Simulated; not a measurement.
# Phonon calculation of Ti2O (part 1 of 2)

- system: Ti2O (3 atoms in the cell)
- method: DFT PBEsol, scalar-relativistic, plane waves, PAW, no spin polarisation

The structure derives from an entry of the Crystallography Open Database. Some settings of this run were made unusual or wrong on purpose. Figures and captions count atoms from 1; the log counts them from 0 in places.

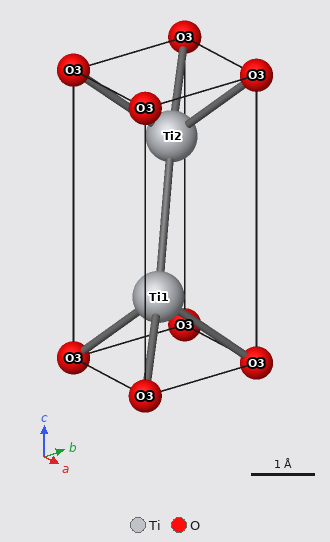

Figure 1. The input geometry (ball-and-stick view of the cell of the calculation, seen slightly off an axis; atoms are numbered from 1 in the order of the input).

## Input file
```yaml
crystal:
  lattice:
    - [2.9533177977, 0.0, 0.0]
    - [-1.4766588989, 2.5576482383, 0.0]
    - [0.0, 0.0, 4.7292180358]
  atoms:
    - { symbol: Ti, position: [0.6666666667, 0.3333333333, 0.2620928277] }
    - { symbol: Ti, position: [0.3333333333, 0.6666666667, 0.7379071723] }
    - { symbol: O, position: [0.0, 0.0, 0.0] }
basis:
  ecutwfc: 420
kpoints:
  mp_grid: { grid: [18, 18, 10] }
hamiltonian:
  xc: pbesol
scf:
  occupations: { method: fermi_dirac, width: 0.15 }
  max_iter: 60
output:
  eigenvalues: true
phonons:
  method: fd
  amplitude: 0.3
  supercell: [1, 1, 1]
  dielectric: false
```

Command:
```bash
dft run input.yaml --threads 1 --pin off --max-ram 3072MiB --backend cpu --events-out ev --progress --plain --runs-dir out
```

## Output
```
band count auto-derived: 21 (N_el = 30.0; filled up to band 15; 19 by the electrons, moments and atoms)
Engine: dft, aarch64-unknown-linux-gnu
Pseudopotentials: kind: paw
Pseudopotential: Ti, paw, valence charge 12, recommended cutoff 420 eV (normal), Ti.paw
Pseudopotential: O, paw, valence charge 6, recommended cutoff 420 eV (normal), O.paw
Functional definition: PBEsol
  exchange = pbesol_x
  correlation = pbesol_c
Crystal: 3 atoms, lattice volume = 35.722 Å³
Basis set: ecut = 420 eV, 687 PW (Γ), exchange–correlation on 40×40×64 points (8 copies of the dense FFT grid, shifted against one another)
Bands: 21, of which v1, the nominal top of the filled ones, is band 15 counted from 1 (14 counted from 0)
Symmetry: 12 space group operations
k-points: 330 of 3240
Non-local potential: Ti, projectors of the file, l = 0: 3, l = 1: 2, l = 2: 3, l = 3: 1
Non-local potential: O, projectors of the file, l = 0: 2, l = 1: 2, l = 2: 1
PAW form: soft (Blöchl's): semilocal exchange-correlation on the pseudo side does not see the compensation charge
PAW frozen core: Ti, regenerated for the run's functional, and the local potential with it (the file was generated under x = pbe(κ = 0.804, μ = 0.2195149727645171), c = pbe(β = 0.06672455060314922))
PAW frozen core: O, regenerated for the run's functional, and the local potential with it (the file was generated under x = pbe(κ = 0.804, μ = 0.2195149727645171), c = pbe(β = 0.06672455060314922))
PAW one-centre angular grid: Ti, 590 points (default); XC on 64 Gauss nodes
PAW one-centre angular grid: O, 110 points (default); XC on 64 Gauss nodes
Initial density: superposition of atomic densities (neutral atoms: chi_scale 0, normalization atom), corrected by the library's trained network
Initial wavefunctions: pseudopotential atomic-orbital guess
Functional: x = pbesol(κ = 0.804, μ = 0.12345679012345678), c = pbesol(β = 0.046)
SCF iter   1: F=—  HF=-5511.878819 eV  |F-HF|=—  |Δ(HF+E_count)|=         —  Δρ=1.33e-2  dr2=5.11e-2  ethr=1.77e-3  ⟨swp⟩=4.3  Hψ=27662  notcnv=0
preconditioner: auto → none  [metal: Δε(μ)=0.009 eV  Ē_g=8.616 eV  σ=0.150 eV  W_gap=0.01  n_scr=8 (ndim 8)  ℏωp=23.2 eV  f_vac=0.000  D(μ)=1.22/eV (n_scr^D=8)  sad-step TF]
SCF iter   2: F=—  HF=-5511.869217 eV  |F-HF|=—  |Δ(HF+E_count)|=   9.60e-3  Δρ=6.24e-3  dr2=1.50e-2  ethr=1.70e-4  ⟨swp⟩=1.0  Hψ=9572  notcnv=0
SCF iter   3: F=—  HF=-5511.866185 eV  |F-HF|=—  |Δ(HF+E_count)|=   3.03e-3  Δρ=9.85e-4  dr2=4.91e-4  ethr=5.01e-5  ⟨swp⟩=2.0  Hψ=8861  notcnv=0
SCF iter   4: F=—  HF=-5511.866076 eV  |F-HF|=—  |Δ(HF+E_count)|=   1.09e-4  Δρ=3.95e-4  dr2=6.72e-5  ethr=1.64e-6  ⟨swp⟩=2.0  Hψ=10870  notcnv=0
SCF iter   5: F=—  HF=-5511.866034 eV  |F-HF|=—  |Δ(HF+E_count)|=   4.21e-5  Δρ=1.18e-4  dr2=3.87e-6  ethr=2.24e-7  ⟨swp⟩=2.2  Hψ=9961  notcnv=0
SCF iter   6: F=—  HF=-5511.866034 eV  |F-HF|=—  |Δ(HF+E_count)|=   5.81e-7  Δρ=2.96e-5  dr2=1.81e-7  ethr=1.29e-8  ⟨swp⟩=2.7  Hψ=11493  notcnv=0
SCF iter   7: F=—  HF=-5511.866034 eV  |F-HF|=—  |Δ(HF+E_count)|=   4.05e-7  Δρ=4.44e-6  dr2=3.90e-9  ethr=6.04e-10  ⟨swp⟩=2.3  Hψ=9317  notcnv=0
SCF iter   8: F=-5511.866034 eV  HF=-5511.866034 eV  |F-HF|=6.37e-12  |Δ(HF+E_count)|=   2.63e-9  Δρ=3.60e-7  dr2=2.09e-11  ethr=3.33e-12  ⟨swp⟩=4.0  Hψ=20453  notcnv=0
SCF 1 converged in 8 iterations: F = -5511.866034 eV  dr2 = 2.09e-11
  greatest PAW one-centre occupation: 0.999 electrons in one spin orbital (limit 2), on the Ti atom at site 1 (counted from 0), in its partial waves of l = 0
Symmetry: 2 space group operations
k-points: 866 of 3240 (time reversal used)
Initial density: handed on by an earlier stage of this run
Initial wavefunctions: those handed on with the density
SCF iter   1: F=—  HF=-5511.543442 eV  |F-HF|=—  |Δ(HF+E_count)|=         —  Δρ=4.68e-2  dr2=1.78e0  ethr=3.10e-3  ⟨swp⟩=8.7  Hψ=112405  notcnv=0  defer=1
preconditioner: auto → none  [metal: Δε(μ)=0.002 eV  Ē_g=8.601 eV  σ=0.150 eV  W_gap=0.00  n_scr=8 (ndim 8)  ℏωp=23.2 eV  f_vac=0.000  D(μ)=1.48/eV (n_scr^D=10)]
SCF iter   2: F=—  HF=-5511.415430 eV  |F-HF|=—  |Δ(HF+E_count)|=   1.28e-1  Δρ=2.03e-2  dr2=2.37e-1  ethr=3.10e-3  ⟨swp⟩=2.0  Hψ=27962  notcnv=0
SCF iter   3: F=—  HF=-5511.400152 eV  |F-HF|=—  |Δ(HF+E_count)|=   1.53e-2  Δρ=5.66e-3  dr2=2.36e-2  ethr=7.88e-4  ⟨swp⟩=2.0  Hψ=22144  notcnv=0
SCF iter   4: F=—  HF=-5511.397836 eV  |F-HF|=—  |Δ(HF+E_count)|=   2.32e-3  Δρ=1.57e-3  dr2=1.17e-3  ethr=7.87e-5  ⟨swp⟩=2.0  Hψ=20876  notcnv=0
SCF iter   5: F=—  HF=-5511.397628 eV  |F-HF|=—  |Δ(HF+E_count)|=   2.08e-4  Δρ=5.96e-4  dr2=5.75e-5  ethr=3.89e-6  ⟨swp⟩=2.1  Hψ=23188  notcnv=0
SCF iter   6: F=—  HF=-5511.397612 eV  |F-HF|=—  |Δ(HF+E_count)|=   1.52e-5  Δρ=7.81e-5  dr2=1.36e-6  ethr=1.92e-7  ⟨swp⟩=2.2  Hψ=22550  notcnv=0
SCF iter   7: F=—  HF=-5511.397611 eV  |F-HF|=—  |Δ(HF+E_count)|=   1.11e-6  Δρ=1.99e-5  dr2=5.48e-8  ethr=4.54e-9  ⟨swp⟩=3.0  Hψ=37074  notcnv=0
SCF iter   8: F=—  HF=-5511.397611 eV  |F-HF|=—  |Δ(HF+E_count)|=  3.76e-10  Δρ=3.52e-6  dr2=1.67e-9  ethr=1.83e-10  ⟨swp⟩=2.1  Hψ=27338  notcnv=0
SCF iter   9: F=-5511.397611 eV  HF=-5511.397611 eV  |F-HF|=3.91e-11  |Δ(HF+E_count)|=  2.82e-10  Δρ=6.05e-7  dr2=7.28e-11  ethr=1.00e-12  ⟨swp⟩=4.0  Hψ=60400  notcnv=0
SCF 2 converged in 9 iterations: F = -5511.397611 eV  dr2 = 7.28e-11
  greatest PAW one-centre occupation: 0.999 electrons in one spin orbital (limit 2), on the Ti atom at site 0 (counted from 0), in its partial waves of l = 0
iter 1 solved again at ethr=2.30e-3 eV; its pass at ethr=3.10e-3 eV (dr2=6.91e-1 eV) is discarded
SCF iter   1: F=—  HF=-5511.652311 eV  |F-HF|=—  |Δ(HF+E_count)|=         —  Δρ=3.12e-2  dr2=6.98e-1  ethr=2.30e-3  ⟨swp⟩=1.0  Hψ=141265  notcnv=0
preconditioner: auto → none  [metal: Δε(μ)=0.006 eV  Ē_g=9.120 eV  σ=0.150 eV  W_gap=0.01  n_scr=8 (ndim 8)  ℏωp=23.2 eV  f_vac=0.000  D(μ)=1.67/eV (n_scr^D=22)]
SCF iter   2: F=—  HF=-5511.526169 eV  |F-HF|=—  |Δ(HF+E_count)|=   1.26e-1  Δρ=1.40e-2  dr2=9.81e-2  ethr=2.30e-3  ⟨swp⟩=2.0  Hψ=27751  notcnv=0
SCF iter   3: F=—  HF=-5511.503333 eV  |F-HF|=—  |Δ(HF+E_count)|=   2.28e-2  Δρ=6.33e-3  dr2=1.36e-2  ethr=3.27e-4  ⟨swp⟩=2.0  Hψ=32281  notcnv=0
SCF iter   4: F=—  HF=-5511.502389 eV  |F-HF|=—  |Δ(HF+E_count)|=   9.44e-4  Δρ=2.03e-3  dr2=1.50e-3  ethr=4.55e-5  ⟨swp⟩=1.0  Hψ=18199  notcnv=0
SCF iter   5: F=—  HF=-5511.502362 eV  |F-HF|=—  |Δ(HF+E_count)|=   2.72e-5  Δρ=3.05e-4  dr2=2.28e-5  ethr=4.99e-6  ⟨swp⟩=1.0  Hψ=18188  notcnv=0
SCF iter   6: F=—  HF=-5511.502338 eV  |F-HF|=—  |Δ(HF+E_count)|=   2.42e-5  Δρ=6.72e-5  dr2=1.15e-6  ethr=7.61e-8  ⟨swp⟩=2.0  Hψ=23433  notcnv=0
SCF iter   7: F=—  HF=-5511.502337 eV  |F-HF|=—  |Δ(HF+E_count)|=   3.84e-7  Δρ=1.33e-5  dr2=2.50e-8  ethr=3.83e-9  ⟨swp⟩=1.0  Hψ=18254  notcnv=0
SCF iter   8: F=—  HF=-5511.502337 eV  |F-HF|=—  |Δ(HF+E_count)|=  9.11e-10  Δρ=2.14e-6  dr2=1.14e-9  ethr=8.34e-11  ⟨swp⟩=2.4  Hψ=24898  notcnv=0
SCF iter   9: F=-5511.502337 eV  HF=-5511.502337 eV  |F-HF|=3.55e-11  |Δ(HF+E_count)|=  8.64e-11  Δρ=5.42e-7  dr2=5.56e-11  ethr=1.00e-12  ⟨swp⟩=4.1  Hψ=59491  notcnv=0
SCF 3 converged in 9 iterations: F = -5511.502337 eV  dr2 = 5.56e-11
iter 1 solved again at ethr=1.59e-3 eV; its pass at ethr=3.10e-3 eV (dr2=4.78e-1 eV) is discarded
SCF iter   1: F=—  HF=-5511.621768 eV  |F-HF|=—  |Δ(HF+E_count)|=         —  Δρ=3.27e-2  dr2=4.75e-1  ethr=1.59e-3  ⟨swp⟩=1.0  Hψ=132849  notcnv=0
preconditioner: auto → none  [metal: Δε(μ)=0.006 eV  Ē_g=8.457 eV  σ=0.150 eV  W_gap=0.01  n_scr=8 (ndim 8)  ℏωp=23.2 eV  f_vac=0.000  D(μ)=1.11/eV (n_scr^D=2)]
SCF iter   2: F=—  HF=-5511.588553 eV  |F-HF|=—  |Δ(HF+E_count)|=   3.32e-2  Δρ=1.45e-2  dr2=7.23e-2  ethr=1.58e-3  ⟨swp⟩=2.1  Hψ=21777  notcnv=0
SCF iter   3: F=—  HF=-5511.588881 eV  |F-HF|=—  |Δ(HF+E_count)|=   3.28e-4  Δρ=4.49e-3  dr2=7.89e-3  ethr=2.41e-4  ⟨swp⟩=1.2  Hψ=22185  notcnv=0
SCF iter   4: F=—  HF=-5511.588465 eV  |F-HF|=—  |Δ(HF+E_count)|=   4.17e-4  Δρ=1.12e-3  dr2=4.16e-4  ethr=2.63e-5  ⟨swp⟩=2.0  Hψ=21098  notcnv=0
SCF iter   5: F=—  HF=-5511.588426 eV  |F-HF|=—  |Δ(HF+E_count)|=   3.93e-5  Δρ=3.35e-4  dr2=2.17e-5  ethr=1.39e-6  ⟨swp⟩=2.1  Hψ=24386  notcnv=0
SCF iter   6: F=—  HF=-5511.588401 eV  |F-HF|=—  |Δ(HF+E_count)|=   2.51e-5  Δρ=5.60e-5  dr2=4.67e-7  ethr=7.23e-8  ⟨swp⟩=2.8  Hψ=28125  notcnv=0
SCF iter   7: F=—  HF=-5511.588401 eV  |F-HF|=—  |Δ(HF+E_count)|=   1.41e-8  Δρ=9.55e-6  dr2=1.61e-8  ethr=1.56e-9  ⟨swp⟩=1.1  Hψ=18698  notcnv=0
SCF iter   8: F=—  HF=-5511.588401 eV  |F-HF|=—  |Δ(HF+E_count)|=  8.40e-10  Δρ=2.25e-6  dr2=6.33e-10  ethr=5.37e-11  ⟨swp⟩=2.0  Hψ=30181  notcnv=0
SCF iter   9: F=-5511.588401 eV  HF=-5511.588401 eV  |F-HF|=2.73e-12  |Δ(HF+E_count)|=  1.36e-10  Δρ=3.47e-7  dr2=1.57e-11  ethr=1.00e-12  ⟨swp⟩=4.0  Hψ=53614  notcnv=0
SCF 4 converged in 9 iterations: F = -5511.588401 eV  dr2 = 1.57e-11
the harmonic batch is solved at displacements of 0.01875 Å and a dr2 threshold of 1.0e-9 eV too, to whose constants those of the typed 0.3 Å and 1.0e-9 eV are held (scf.occupations.method, Limitations)
SCF iter   1: F=—  HF=-5511.878819 eV  |F-HF|=—  |Δ(HF+E_count)|=         —  Δρ=1.33e-2  dr2=5.11e-2  ethr=1.77e-3  ⟨swp⟩=4.3  Hψ=27662  notcnv=0
SCF iter   2: F=—  HF=-5511.869217 eV  |F-HF|=—  |Δ(HF+E_count)|=   9.60e-3  Δρ=6.24e-3  dr2=1.50e-2  ethr=1.70e-4  ⟨swp⟩=1.0  Hψ=9572  notcnv=0
SCF iter   3: F=—  HF=-5511.866185 eV  |F-HF|=—  |Δ(HF+E_count)|=   3.03e-3  Δρ=9.85e-4  dr2=4.91e-4  ethr=5.01e-5  ⟨swp⟩=2.0  Hψ=8861  notcnv=0
SCF iter   4: F=—  HF=-5511.866076 eV  |F-HF|=—  |Δ(HF+E_count)|=   1.09e-4  Δρ=3.95e-4  dr2=6.72e-5  ethr=1.64e-6  ⟨swp⟩=2.0  Hψ=10870  notcnv=0
SCF iter   5: F=—  HF=-5511.866034 eV  |F-HF|=—  |Δ(HF+E_count)|=   4.21e-5  Δρ=1.18e-4  dr2=3.87e-6  ethr=2.24e-7  ⟨swp⟩=2.2  Hψ=9961  notcnv=0
SCF iter   6: F=—  HF=-5511.866034 eV  |F-HF|=—  |Δ(HF+E_count)|=   5.81e-7  Δρ=2.96e-5  dr2=1.81e-7  ethr=1.29e-8  ⟨swp⟩=2.7  Hψ=11493  notcnv=0
SCF iter   7: F=—  HF=-5511.866034 eV  |F-HF|=—  |Δ(HF+E_count)|=   4.05e-7  Δρ=4.44e-6  dr2=3.90e-9  ethr=6.04e-10  ⟨swp⟩=2.3  Hψ=9317  notcnv=0
SCF iter   8: F=-5511.866034 eV  HF=-5511.866034 eV  |F-HF|=6.37e-12  |Δ(HF+E_count)|=   2.63e-9  Δρ=3.60e-7  dr2=2.09e-11  ethr=3.33e-12  ⟨swp⟩=4.0  Hψ=20453  notcnv=0
SCF 5 converged in 8 iterations: F = -5511.866034 eV  dr2 = 2.09e-11
Initial wavefunctions: pseudopotential atomic-orbital guess (no wavefunctions were taken with the density)
iter 1 solved again at ethr=2.36e-5 eV; its pass at ethr=3.10e-3 eV (dr2=7.08e-3 eV) is discarded
SCF iter   1: F=—  HF=-5511.864701 eV  |F-HF|=—  |Δ(HF+E_count)|=         —  Δρ=3.00e-3  dr2=7.08e-3  ethr=2.36e-5  ⟨swp⟩=1.1  Hψ=97766  notcnv=0
preconditioner: auto → none  [metal: Δε(μ)=0.016 eV  Ē_g=8.657 eV  σ=0.150 eV  W_gap=0.03  n_scr=8 (ndim 8)  ℏωp=23.2 eV  f_vac=0.000  D(μ)=1.26/eV (n_scr^D=8)]
SCF iter   2: F=—  HF=-5511.864220 eV  |F-HF|=—  |Δ(HF+E_count)|=   4.81e-4  Δρ=1.34e-3  dr2=1.03e-3  ethr=2.36e-5  ⟨swp⟩=1.0  Hψ=18186  notcnv=0
SCF iter   3: F=—  HF=-5511.864151 eV  |F-HF|=—  |Δ(HF+E_count)|=   6.86e-5  Δρ=2.98e-4  dr2=6.20e-5  ethr=3.43e-6  ⟨swp⟩=1.0  Hψ=18186  notcnv=0
SCF iter   4: F=—  HF=-5511.864122 eV  |F-HF|=—  |Δ(HF+E_count)|=   2.93e-5  Δρ=6.23e-5  dr2=6.89e-7  ethr=2.07e-7  ⟨swp⟩=1.0  Hψ=18190  notcnv=0
SCF iter   5: F=—  HF=-5511.864122 eV  |F-HF|=—  |Δ(HF+E_count)|=   1.37e-7  Δρ=1.36e-5  dr2=1.31e-7  ethr=2.30e-9  ⟨swp⟩=2.1  Hψ=24340  notcnv=0
SCF iter   6: F=—  HF=-5511.864122 eV  |F-HF|=—  |Δ(HF+E_count)|=   3.59e-8  Δρ=4.06e-6  dr2=6.94e-9  ethr=4.38e-10  ⟨swp⟩=2.3  Hψ=28409  notcnv=0
SCF iter   7: F=—  HF=-5511.864122 eV  |F-HF|=—  |Δ(HF+E_count)|=   1.82e-9  Δρ=1.02e-6  dr2=1.34e-10  ethr=2.31e-11  ⟨swp⟩=2.6  Hψ=28396  notcnv=0
SCF iter   8: F=-5511.864122 eV  HF=-5511.864122 eV  |F-HF|=9.09e-13  |Δ(HF+E_count)|=  6.37e-12  Δρ=1.88e-7  dr2=3.48e-12  ethr=1.00e-12  ⟨swp⟩=4.0  Hψ=49159  notcnv=0
SCF 6 converged in 8 iterations: F = -5511.864122 eV  dr2 = 3.48e-12
iter 1 solved again at ethr=6.96e-6 eV; its pass at ethr=3.10e-3 eV (dr2=2.09e-3 eV) is discarded
```

Run time: the run behind this needed 7.8 min (wall time) on one thread of Arm Neoverse V2, with a peak memory of 0.96 GiB. The host was shared with other jobs. The program was a development build.
